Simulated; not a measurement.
# BaTiO3: Cl on a O site, part 2 of 3

What does Cl on a O site do to the electrons of BaTiO3 (P4mm host)? The defect is relaxed in a supercell and its densities are compared with the perfect crystal's.

DFT PBE, scalar-relativistic, plane waves, PAW. Earlier steps stand in the parts before.

## Step 4: The neutral defect

The COD entry's cell or inner coordinates are ideal or old and differ from later refinements, so a difference from it is no clean test against experiment.

input.yaml reads:

```yaml
crystal:
  lattice:
    - [7.9996, 0.0, 0.0]
    - [0.0, 7.9996, 0.0]
    - [0.0, 0.0, 8.036]
  atoms:
    - { symbol: Ba, position: [-0.0100005935, -0.0098186703, 0.0030608296], spin: 0.2 }
    - { symbol: Ba, position: [-0.0062239883, -0.0059316397, 0.5018956185] }
    - { symbol: Ba, position: [-0.0096100885, 0.5094431271, 0.0038414071], spin: 0.2 }
    - { symbol: Ba, position: [-0.0055833025, 0.5050981616, 0.5037809983] }
    - { symbol: Ba, position: [0.509524241, -0.0094190456, 0.0037252797], spin: 0.2 }
    - { symbol: Ba, position: [0.5051204634, -0.0054033239, 0.5035940304] }
    - { symbol: Ba, position: [0.5097313892, 0.5097507769, 0.0046597576], spin: 0.2 }
    - { symbol: Ba, position: [0.5055783117, 0.505817077, 0.5056608227] }
    - { symbol: Ti, position: [0.2615524018, 0.2621463979, 0.2810037648], spin: -0.06 }
    - { symbol: Ti, position: [0.2382871707, 0.2376753623, 0.7269212025], spin: -0.06 }
    - { symbol: Ti, position: [0.254035341, 0.7604849842, 0.2549161617] }
    - { symbol: Ti, position: [0.2454406795, 0.7392679219, 0.7524287747] }
    - { symbol: Ti, position: [0.7598080738, 0.2539290585, 0.2536422071] }
    - { symbol: Ti, position: [0.7396913294, 0.2457236533, 0.751028504] }
    - { symbol: Ti, position: [0.7534758983, 0.7532703913, 0.2557666441], spin: 0.07 }
    - { symbol: Ti, position: [0.745991551, 0.7463290375, 0.7524907749], spin: 0.07 }
    - { symbol: Cl, position: [0.2497332512, 0.2498064502, 0.0039728214], spin: 0.2 }
    - { symbol: O, position: [0.2502399231, 0.2503867509, 0.5039782565] }
    - { symbol: O, position: [0.2498659482, 0.7501612088, 0.0040328305] }
    - { symbol: O, position: [0.2497558612, 0.7499678899, 0.5040693509] }
    - { symbol: O, position: [0.7499629025, 0.2500720596, 0.0050650983] }
    - { symbol: O, position: [0.7496211062, 0.2500895238, 0.5051956198] }
    - { symbol: O, position: [0.7497293086, 0.7500235785, 0.0038647645] }
    - { symbol: O, position: [0.7499468743, 0.7500039756, 0.5040550596] }
    - { symbol: O, position: [0.2478836933, -0.0039818067, 0.2598982132], spin: 0.2 }
    - { symbol: O, position: [0.2517133202, 0.0049603318, 0.7455728161], spin: 0.2 }
    - { symbol: O, position: [0.2480067846, 0.4952834734, 0.2620233081], spin: 0.2 }
    - { symbol: O, position: [0.2518465933, 0.504226946, 0.7483654569], spin: 0.2 }
    - { symbol: O, position: [0.7473990948, -0.0039985306, 0.2536666793] }
    - { symbol: O, position: [0.7522070709, 0.0021448706, 0.7542799962] }
    - { symbol: O, position: [0.7474782173, 0.4980212297, 0.2540740557] }
    - { symbol: O, position: [0.7522562229, 0.5041095196, 0.7546620544] }
    - { symbol: O, position: [-0.0040849203, 0.2480084735, 0.260415712], spin: 0.2 }
    - { symbol: O, position: [0.0047340683, 0.2521169209, 0.7457690273], spin: 0.2 }
    - { symbol: O, position: [-0.0041999334, 0.7475065623, 0.2533755276] }
    - { symbol: O, position: [0.0021349848, 0.7525013044, 0.7541653679] }
    - { symbol: O, position: [0.4953051459, 0.248091824, 0.2622488091], spin: 0.2 }
    - { symbol: O, position: [0.503635845, 0.2521192836, 0.7485144337], spin: 0.2 }
    - { symbol: O, position: [0.4976796257, 0.7476866241, 0.253851227] }
    - { symbol: O, position: [0.5038243786, 0.752674463, 0.7543991927] }
magnetization:
  spin_polarized: true
basis:
  ecutwfc: 420
  fft_grid_basis: typed
kpoints:
  mp_grid: { grid: [2, 2, 2] }
hamiltonian:
  xc: pbe
  pseudopotentials: { kind: paw }
scf:
  occupations: { method: gaussian, width: 0.05 }
output:
  forces: true
  stress: false
  eigenvalues: true
  bader: true
  write_density: true
  volumetric_format: npy
  populations: true
```

The run is started by

```
dft run input.yaml --threads 4 --pin off --max-ram 10240MiB --backend cpu --events-out ev --progress --plain --runs-dir out
```

Standard output:

```text
Warning: RAYON_NUM_THREADS=4 ignored (pool sized by the plan → 4); use --threads N
Engine: dft, x86_64-unknown-linux-gnu
Pseudopotentials: kind: paw
Pseudopotential: Ba, paw, valence charge 10, recommended cutoff 420 eV (normal), Ba.paw
Pseudopotential: Ti, paw, valence charge 12, recommended cutoff 420 eV (normal), Ti.paw
Pseudopotential: Cl, paw, valence charge 7, recommended cutoff 420 eV (normal), Cl.paw
Pseudopotential: O, paw, valence charge 6, recommended cutoff 420 eV (normal), O.paw
Functional definition: PBE
  parameter kappa = 0.804
  parameter beta = 0.06672455060314922
  exchange = pbe_x(kappa = kappa, mu = beta*pi^2/3)
  correlation = pbe_c(beta = beta)
Crystal: 40 atoms, lattice volume = 514.253 Å³
Basis set: ecut = 420 eV, 10011 PW (Γ), exchange–correlation on 108×108×108 points (8 copies of the dense FFT grid, shifted against one another)
Bands: 202, of which v1, the nominal top of the filled ones, is band 161 counted from 1 (160 counted from 0)
Symmetry: 1 space group operations
Space group: P1 (ITA 1), of the structure as read, at distance tolerance 8.0e-5 Å
Magnetic group: BNS 1.1 (UNI 1), of the structure as read, at distance tolerance 8.0e-5 Å
k-points: 8
Non-local potential: Ba, projectors of the file, l = 0: 3, l = 1: 2, l = 2: 2, l = 3: 2
Non-local potential: Ti, projectors of the file, l = 0: 3, l = 1: 2, l = 2: 3, l = 3: 1
Non-local potential: Cl, projectors of the file, l = 0: 2, l = 1: 2, l = 2: 2
Non-local potential: O, projectors of the file, l = 0: 2, l = 1: 2, l = 2: 1
PAW form: soft (Blöchl's): semilocal exchange-correlation on the pseudo side does not see the compensation charge
PAW one-centre angular grid: Ba, 194 points (default); XC on 64 Gauss nodes
PAW one-centre angular grid: Ti, 590 points (default); XC on 64 Gauss nodes
PAW one-centre angular grid: Cl, 110 points (default); XC on 64 Gauss nodes
PAW one-centre angular grid: O, 110 points (default); XC on 64 Gauss nodes
Initial density: superposition of atomic densities (chi_scale 0.1, normalization cell, long waves kept (reshape's long-wave potential 0.03 eV rms))
Starting moments: Σ|m| = 2.86 μB on 17 of 40 sites
Initial wavefunctions: pseudopotential atomic-orbital guess
Functional: x = pbe(κ = 0.804, μ = 0.2195149727645171), c = pbe(β = 0.06672455060314922)
SCF iter   1: F=—  HF=-81781.981837 eV  |F-HF|=—  |Δ(HF+E_count)|=         —  Δρ=3.21e-2 (↑3.21e-2 ↓2.55e-2)  dr2=2.34e1  dr2_m=2.45e-1  M=0.000 μB ∫|m|=0.383 μB  β_m=0.30  ethr=3.10e-3  ⟨swp⟩=6.2  Hψ=14001  notcnv=0  defer=48
Mixer restart at iter 1: flushing history
preconditioner: auto → Resta (q_TF=auto, 2.522 Å⁻¹)  ε∞=5.8  [insulator: Δε(μ)=0.441 eV  Ē_g=11.583 eV  σ=0.050 eV  W_gap=1.00  n_scr=146 (ndim 8)  ℏωp=25.4 eV  f_vac=0.000  D(μ)=0.00/eV (n_scr^D=0)  ε∞_Penn≈5.8]
spin=Collinear: Resta preconditioning applied to the charge; magnetization (m = ρ↑ − ρ↓) channel mixes plain (no charge-response kernel on spin).
SCF iter   2: F=—  HF=-81777.853064 eV  |F-HF|=—  |Δ(HF+E_count)|=    4.13e0  Δρ=1.79e-2 (↑1.79e-2 ↓1.68e-2)  dr2=8.86e0  dr2_m=1.36e-1  M=0.000 μB ∫|m|=0.271 μB  β_m=0.48  ethr=3.10e-3  ⟨swp⟩=2.8  Hψ=4894  notcnv=0  defer=532
SCF iter   3: F=—  HF=-81784.842680 eV  |F-HF|=—  |Δ(HF+E_count)|=    6.99e0  Δρ=8.57e-3 (↑7.37e-3 ↓8.57e-3)  dr2=1.43e0  dr2_m=1.95e-2  M=0.003 μB ∫|m|=0.138 μB  β_m=0.60  ethr=2.76e-3  ⟨swp⟩=3.0  Hψ=4899  notcnv=0  defer=532
SCF iter   4: F=—  HF=-81787.059899 eV  |F-HF|=—  |Δ(HF+E_count)|=    2.22e0  Δρ=4.53e-3 (↑4.53e-3 ↓4.52e-3)  dr2=5.12e-1  dr2_m=8.31e-4  M=-0.008 μB ∫|m|=0.079 μB  β_m=0.60  ethr=4.47e-4  ⟨swp⟩=3.0  Hψ=6431  notcnv=0  defer=534
SCF iter   5: F=—  HF=-81787.053312 eV  |F-HF|=—  |Δ(HF+E_count)|=   6.59e-3  Δρ=2.32e-3 (↑2.32e-3 ↓2.25e-3)  dr2=1.29e-1  dr2_m=6.39e-5  M=-0.009 μB ∫|m|=0.065 μB  β_m=0.64  ethr=1.60e-4  ⟨swp⟩=3.2  Hψ=4807  notcnv=0  defer=534
SCF iter   6: F=—  HF=-81787.072321 eV  |F-HF|=—  |Δ(HF+E_count)|=   1.90e-2  Δρ=2.59e-3 (↑2.59e-3 ↓2.58e-3)  dr2=2.82e-1  dr2_m=5.71e-6  M=-0.011 μB ∫|m|=0.055 μB  β_m=0.49  ethr=4.03e-5  ⟨swp⟩=3.4  Hψ=6070  notcnv=0  defer=541
SCF iter   7: F=—  HF=-81787.057218 eV  |F-HF|=—  |Δ(HF+E_count)|=   1.51e-2  Δρ=6.62e-4 (↑6.62e-4 ↓5.99e-4)  dr2=9.54e-3  dr2_m=3.61e-5  M=-0.010 μB ∫|m|=0.075 μB  β_m=0.54  ethr=4.03e-5  ⟨swp⟩=2.6  Hψ=5045  notcnv=0  defer=534
SCF iter   8: F=—  HF=-81787.062426 eV  |F-HF|=—  |Δ(HF+E_count)|=   5.21e-3  Δρ=2.95e-4 (↑2.71e-4 ↓2.95e-4)  dr2=1.20e-3  dr2_m=5.69e-5  M=-0.009 μB ∫|m|=0.094 μB  β_m=0.59  ethr=2.97e-6  ⟨swp⟩=2.1  Hψ=5489  notcnv=0  defer=534
SCF iter   9: F=—  HF=-81787.063974 eV  |F-HF|=—  |Δ(HF+E_count)|=   1.55e-3  Δρ=2.31e-4 (↑1.53e-4 ↓2.31e-4)  dr2=2.47e-4  dr2_m=1.20e-4  M=-0.008 μB ∫|m|=0.128 μB  β_m=0.79  ethr=3.74e-7  ⟨swp⟩=2.2  Hψ=5898  notcnv=0  defer=526
[... 10 lines left out ...]
SCF iter  17: F=—  HF=-81787.066383 eV  |F-HF|=—  |Δ(HF+E_count)|=   2.15e-4  Δρ=2.60e-4 (↑2.60e-4 ↓2.48e-4)  dr2=6.42e-6  dr2_m=3.04e-4  M=0.018 μB ∫|m|=0.617 μB  β_m=0.33  ethr=5.25e-9  ⟨swp⟩=2.6  Hψ=6193  notcnv=0  defer=518
SCF iter  18: F=—  HF=-81787.066383 eV  |F-HF|=—  |Δ(HF+E_count)|=   7.27e-7  Δρ=4.89e-4 (↑4.68e-4 ↓4.89e-4)  dr2=9.22e-6  dr2_m=1.08e-3  M=0.013 μB ∫|m|=0.829 μB  β_m=0.68  ethr=2.00e-9  ⟨swp⟩=4.1  Hψ=9754  notcnv=0  defer=518  recentre
SCF iter  19: F=-81787.069047 eV  HF=-81787.069042 eV  |F-HF|=5.10e-6  |Δ(HF+E_count)|=   2.66e-3  Δρ=1.81e-4 (↑1.81e-4 ↓1.77e-4)  dr2=1.23e-5  dr2_m=1.48e-4  M=0.018 μB ∫|m|=0.665 μB  β_m=0.52  ethr=2.00e-9  ⟨swp⟩=4.0  Hψ=8940  notcnv=0  defer=524
SCF iter  20: F=-81787.069133 eV  HF=-81787.069129 eV  |F-HF|=3.15e-6  |Δ(HF+E_count)|=   8.75e-5  Δρ=5.98e-5 (↑5.92e-5 ↓5.98e-5)  dr2=1.19e-6  dr2_m=1.60e-5  M=0.016 μB ∫|m|=0.710 μB  β_m=0.70  ethr=2.00e-9  ⟨swp⟩=3.0  Hψ=6431  notcnv=0  defer=524
SCF iter  21: F=-81787.069134 eV  HF=-81787.069133 eV  |F-HF|=9.99e-7  |Δ(HF+E_count)|=   3.80e-6  Δρ=6.41e-5 (↑6.35e-5 ↓6.41e-5)  dr2=1.01e-6  dr2_m=1.89e-5  M=0.014 μB ∫|m|=0.749 μB  β_m=0.71  ethr=3.71e-10  ⟨swp⟩=3.5  Hψ=8326  notcnv=0  defer=524
SCF iter  22: F=-81787.069140 eV  HF=-81787.069140 eV  |F-HF|=2.97e-7  |Δ(HF+E_count)|=   6.44e-6  Δρ=3.55e-5 (↑3.37e-5 ↓3.55e-5)  dr2=3.15e-7  dr2_m=5.52e-6  M=0.014 μB ∫|m|=0.741 μB  β_m=0.70  ethr=3.16e-10  ⟨swp⟩=2.6  Hψ=6181  notcnv=0  defer=524
SCF iter  23: F=-81787.069142 eV  HF=-81787.069142 eV  |F-HF|=9.54e-8  |Δ(HF+E_count)|=   2.17e-6  Δρ=1.40e-5 (↑1.40e-5 ↓1.39e-5)  dr2=4.21e-8  dr2_m=8.90e-7  M=0.014 μB ∫|m|=0.736 μB  β_m=0.85  ethr=9.82e-11  ⟨swp⟩=2.8  Hψ=6261  notcnv=0  defer=524
SCF iter  24: F=-81787.069142 eV  HF=-81787.069142 eV  |F-HF|=2.99e-8  |Δ(HF+E_count)|=   4.88e-7  Δρ=1.61e-6 (↑1.61e-6 ↓1.41e-6)  dr2=3.56e-8  dr2_m=2.97e-9  M=0.014 μB ∫|m|=0.732 μB  β_m=0.77  ethr=1.31e-11  ⟨swp⟩=3.0  Hψ=7878  notcnv=0  defer=524
SCF iter  25: F=-81787.069142 eV  HF=-81787.069142 eV  |F-HF|=2.81e-9  |Δ(HF+E_count)|=   2.90e-9  Δρ=5.67e-7 (↑5.19e-7 ↓5.67e-7)  dr2=3.57e-9  dr2_m=7.16e-10  M=0.014 μB ∫|m|=0.731 μB  β_m=0.71  ethr=1.11e-11  ⟨swp⟩=11.1  Hψ=17990  notcnv=0
SCF iter  26: F=-81787.069142 eV  HF=-81787.069142 eV  |F-HF|=8.00e-10  |Δ(HF+E_count)|=  7.13e-10  Δρ=3.11e-7 (↑2.45e-7 ↓3.11e-7)  dr2=9.41e-10  dr2_m=1.94e-10  M=0.014 μB ∫|m|=0.732 μB  ethr=1.11e-12  ⟨swp⟩=2.8  Hψ=6278  notcnv=0
SCF 1 converged in 26 iterations: F = -81787.069142 eV  dr2 = 9.41e-10
at 1 of the mixer's solves, the last at iteration 18, it left a direction of its history that read negative out of its fit and stepped the other way along it
WARN: the net moment that the starting moments add up to was not kept: the SCF closed with a net magnetisation of 1.3e-2 μB in size, at most 1.6e-1 μB: 0.1 of the 2.74 μB that the starting moments counted along their sum add up to, less the 0.12 μB of those counted against it. Its absolute magnetisation is 7.4e-1 μB, where they sum to 2.86 μB in size (17 sites): that figure counts also what cancels out within the cell. The system's net moment may be that small; this SCF shows only that its start led to no larger one. To try another start: change the starting moments (crystal.atoms[].spin, magnetization.per_species, magnetization.initial_magnetization, or on a non-collinear deck that types none of these the spinor_matrix: blocks that start its atoms; where the total moment is fixed, keep their sum and leave initial_magnetization as it is; typed ones take the place of any that the run laid by itself, positive ones on a crystal's lanthanoids without a Hubbard term where scf.initial_density.shell_occupations: [] is typed); see also scf.mixing.spin_hold.
SCF converged after 26 iterations
Magnetization: 0.0137 μB (160.5068 up, 160.4932 down)
Absolute magnetization: 0.7657 μB (∫|ρ↑−ρ↓|, with the PAW one-centre terms)
Spin contamination: 0.2654 ħ² per cell (⟨S²⟩ above its minimum at these occupations)
Per-site moments (μB) at R_I (Å): [(0.00019370388292321895, 1.1210026523977032), (1.8616561127864432e-5, 1.1384420125661894), (0.00021197090524517224, 1.1228969530964579), (2.316495167977545e-5, 1.1418784621370253), (0.00021346827406746102, 1.1217805716785798), (1.873130382307682e-5, 1.14198024026513), (0.00021648214102330308, 1.120636103631897), (-3.4464272689795512e-6, 1.1399764074701033), (-0.06386149649118156, 0.741085697108447), (-0.06219363153005216, 0.7412619292764419), (0.005120084987258044, 0.7776611486930203), (0.005154258315248766, 0.7760013478821642), (0.005464559206903983, 0.7796824441798371), (0.005257858067606868, 0.7792745603752237), (0.06931814290872104, 0.7998952087900734), (0.06838643379517288, 0.799411022386202), (-0.0012199960284269965, 0.920032190920823), (0.006266808104486276, 0.741085697108447), (-0.0005230880067281547, 0.832451764238553), (-0.0006358650597791249, 0.8241540461347368), (-0.0005294106707183439, 0.8247342289688496), (-0.000651058723455413, 0.8156848689962417), (-0.0057905148655231905, 0.8334475183092305), (-0.006285975916614383, 0.8231918032443551), (0.001778604548922175, 0.7776611486930203), (0.0025094174000468423, 0.7716789747245155), (0.0026761949572976984, 0.7731755179473272), (0.001665333087035069, 0.7760013478821642), (-0.003727439067953739, 0.8012537140703593), (-0.0029614560545366147, 0.8049023103586774), (-0.003110134273113588, 0.8064921063207217), (-0.003615823485651576, 0.7995841241168125), (0.0018914148153441322, 0.7796824441798371), (0.0024414648284113746, 0.7746821495391991), (-0.0037001861466951645, 0.7998952087900734), (-0.0029828915195108207, 0.8040759259158982), (0.0027773743772147477, 0.7752353509617509), (0.0016757829633502078, 0.7792745603752237), (-0.0030406811923882455, 0.8051021255129598), (-0.003663605933605367, 0.799411022386202)]
Free energy (F): -81787.069142 eV
Harris-Foulkes:  -81787.069142 eV  (|F-HF|=8.00e-10)
Internal energy: -81787.063807 eV  (E = F + TS)
E sigma→0 (E₀):  -81787.066475 eV
Entropy (-TS):   -0.005335 eV (-0.133 meV/atom)
Fermi energy:    12.620522 eV
--- Per-component energies (eV) ---
  E_band       = -1034.265665
  E_kinetic    = 7776.084242
  E_local      = -16729.083252  (includes V_loc(G=0)·N_el)
  E_nonlocal   = 1616.247419
  E_hartree    = 6575.412133
  E_xc         = -3972.754451
  E_vxc        = -4407.557771  (∫ρ·V_xc dr)
  E_paw        = -54463.562327  (= ΣΔE_a)
  E_vpaw       = -2440.837446  (= ΣTr[D̂ρ^β])
  E_aug_tail   = 0.056697  (compensation charges beyond the density's cutoff)
  E_ewald      = -22589.464269
  E_smearing   = -0.005335  (= −TS)
  E_closure    = -0.000000  (closes the sum)
  Σ components = -81787.069142   (vs F -81787.069142, Δ=0.00e0)
--- Forces (eV/Å), atoms counted from 1 ---
  atom   1  Ba     0.00395084     0.00047117    -0.00415452
  atom   2  Ba     0.00840235     0.00229582     0.00520368
  atom   3  Ba    -0.00378709     0.00427052    -0.00434973
  atom   4  Ba    -0.00113637     0.00256375     0.00749625
  atom   5  Ba    -0.00408552    -0.00286088     0.00195268
  atom   6  Ba    -0.00297679    -0.00200253     0.00863741
  atom   7  Ba    -0.01306502    -0.00886554    -0.00336393
  atom   8  Ba     0.00702061     0.00561621     0.00629799
  atom   9  Ti     0.00271081    -0.00520299     0.00632191
  atom  10  Ti    -0.00879055     0.00630811     0.00006227
  atom  11  Ti     0.00113984    -0.00551016     0.00331154
  atom  12  Ti     0.00371583     0.03073933    -0.00683141
  atom  13  Ti     0.01009919     0.00290097     0.00392418
  atom  14  Ti     0.00202644     0.00694369     0.00188311
  atom  15  Ti     0.00010456     0.00927223    -0.00130904
  atom  16  Ti     0.00550739    -0.00246057    -0.00561601
  atom  17  Cl     0.00083348     0.00647997     0.01073250
  atom  18  O     -0.00359475    -0.00309938     0.00401175
  atom  19  O      0.00045229    -0.00040689     0.00737810
  atom  20  O      0.00099533    -0.00284449    -0.00967530
  atom  21  O      0.00303032    -0.00337150     0.00859656
  atom  22  O      0.00242374    -0.00455529    -0.02066886
  atom  23  O      0.00496828    -0.00279300     0.01086771
  atom  24  O     -0.00505792    -0.00201573    -0.00972977
  atom  25  O     -0.00121144     0.00373056    -0.00100414
  atom  26  O     -0.00116916    -0.00799261     0.00231283
  atom  27  O      0.00308491    -0.00584744    -0.00402980
  atom  28  O      0.00241676    -0.01689272    -0.00069366
  atom  29  O     -0.00020572     0.00787478    -0.00318110
  atom  30  O     -0.00000939     0.01376288     0.00054840
  atom  31  O     -0.00007168    -0.00962426    -0.00391474
  atom  32  O      0.00092399    -0.00353204    -0.00118047
  atom  33  O     -0.00868091     0.00378823    -0.00884540
  atom  34  O     -0.00466690    -0.00994151     0.00331971
  atom  35  O      0.00214482     0.00049674    -0.00059529
  atom  36  O     -0.01104504    -0.00570673     0.00213943
  atom  37  O     -0.00967126     0.00871936    -0.00291466
  atom  38  O      0.00706285    -0.00349008    -0.00247643
  atom  39  O     -0.00196355    -0.00114405    -0.00078655
  atom  40  O      0.00817948    -0.00607401     0.00027671
  max |Σ_I F_I| component: 4.61e-5 eV/Å
--- Band table (eV; the first three rows and the last of 16) ---
[... 4 lines left out ...]
--- Löwdin populations: 40 sites ---
  site symbol       q [e]    m [muB]
     0     Ba      8.2310     0.0000
     1     Ba      8.2207    -0.0000
     2     Ba      8.2311     0.0000
     3     Ba      8.2210    -0.0000
     4     Ba      8.2311     0.0000
     5     Ba      8.2209    -0.0000
     6     Ba      8.2310     0.0000
     7     Ba      8.2206    -0.0000
     8     Ti     10.9328    -0.1134
     9     Ti     10.9331    -0.1107
    10     Ti     10.8171     0.0088
    11     Ti     10.8177     0.0089
    12     Ti     10.8174     0.0093
    13     Ti     10.8179     0.0090
    14     Ti     10.8372     0.1131
    15     Ti     10.8373     0.1117
    16     Cl      7.3121     0.0018
    17      O      6.6884     0.0091
    18      O      6.9084    -0.0007
    19      O      6.8859    -0.0009
    20      O      6.9078    -0.0007
    21      O      6.8841    -0.0009
    22      O      6.9366    -0.0077
    23      O      6.9015    -0.0084
    24      O      6.8652     0.0022
    25      O      6.8526     0.0032
    26      O      6.8541     0.0035
    27      O      6.8638     0.0021
    28      O      6.8950    -0.0049
    29      O      6.8944    -0.0039
    30      O      6.8944    -0.0041
    31      O      6.8940    -0.0047
    32      O      6.8674     0.0024
    33      O      6.8566     0.0032
    34      O      6.8939    -0.0048
    35      O      6.8942    -0.0039
    36      O      6.8562     0.0036
    37      O      6.8667     0.0021
    38      O      6.8943    -0.0040
    39      O      6.8937    -0.0048
  spilling = 0.009099 (of n_electrons = 321.000000)
--- Bader charges: 40 sites ---
  site symbol  charge [e]  shift [e]    m [muB]
     0     Ba      1.5227     0.0000     0.0006
     1     Ba      1.5247     0.0000     0.0000
     2     Ba      1.5229     0.0000     0.0007
     3     Ba      1.5258     0.0000     0.0001
     4     Ba      1.5230     0.0000     0.0007
     5     Ba      1.5255     0.0000     0.0001
     6     Ba      1.5227     0.0000     0.0007
     7     Ba      1.5246     0.0000     0.0000
     8     Ti      2.1170     0.0052    -0.0916
     9     Ti      2.1173     0.0052    -0.0892
    10     Ti      2.1845     0.0030     0.0070
    11     Ti      2.1844     0.0031     0.0071
    12     Ti      2.1839     0.0030     0.0075
    13     Ti      2.1838     0.0030     0.0072
    14     Ti      2.1739     0.0029     0.0918
    15     Ti      2.1740     0.0029     0.0906
    16     Cl     -0.7038     0.0000    -0.0121
    17      O     -1.1812     0.0049    -0.0032
    18      O     -1.2759     0.0007     0.0000
    19      O     -1.2588     0.0009    -0.0002
    20      O     -1.2755     0.0007     0.0001
    21      O     -1.2578     0.0009    -0.0002
    22      O     -1.2852     0.0007     0.0011
    23      O     -1.2704     0.0009     0.0010
    24      O     -1.2386     0.0013    -0.0012
    25      O     -1.2319     0.0015    -0.0010
    26      O     -1.2330     0.0014    -0.0008
    27      O     -1.2376     0.0014    -0.0013
    28      O     -1.2638     0.0010     0.0000
    29      O     -1.2649     0.0009     0.0006
    30      O     -1.2650     0.0009     0.0005
    31      O     -1.2630     0.0010     0.0001
    32      O     -1.2400     0.0013    -0.0011
    33      O     -1.2346     0.0014    -0.0010
    34      O     -1.2630     0.0010     0.0000
    35      O     -1.2646     0.0010     0.0006
    36      O     -1.2346     0.0014    -0.0007
    37      O     -1.2398     0.0013    -0.0013
    38      O     -1.2648     0.0009     0.0006
    39      O     -1.2628     0.0010     0.0000
  estimated error of the sums over rays = 5.8e-4 e
```

Run time: 3.4 min. Hardware: 4 threads of Intel Xeon Platinum 8375C at 2.90GHz (Ice Lake), shared host; peak memory 3.1 GiB.

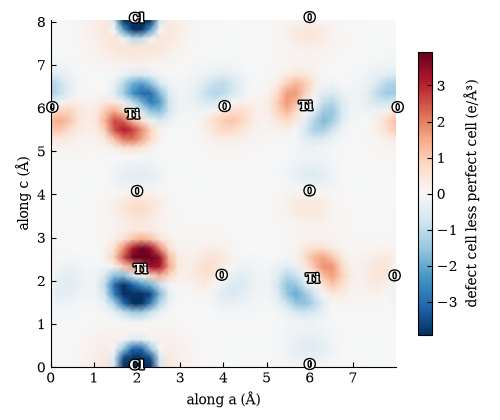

Density of the defect cell less that of the perfect one in a lattice plane of the grid's cell (edges 8.00 and 8.04 Å, at 0.246 of the third edge), which holds Ti and Cl and O; moved atoms show as pairs of gain and loss.

[end of part 2 of 3]
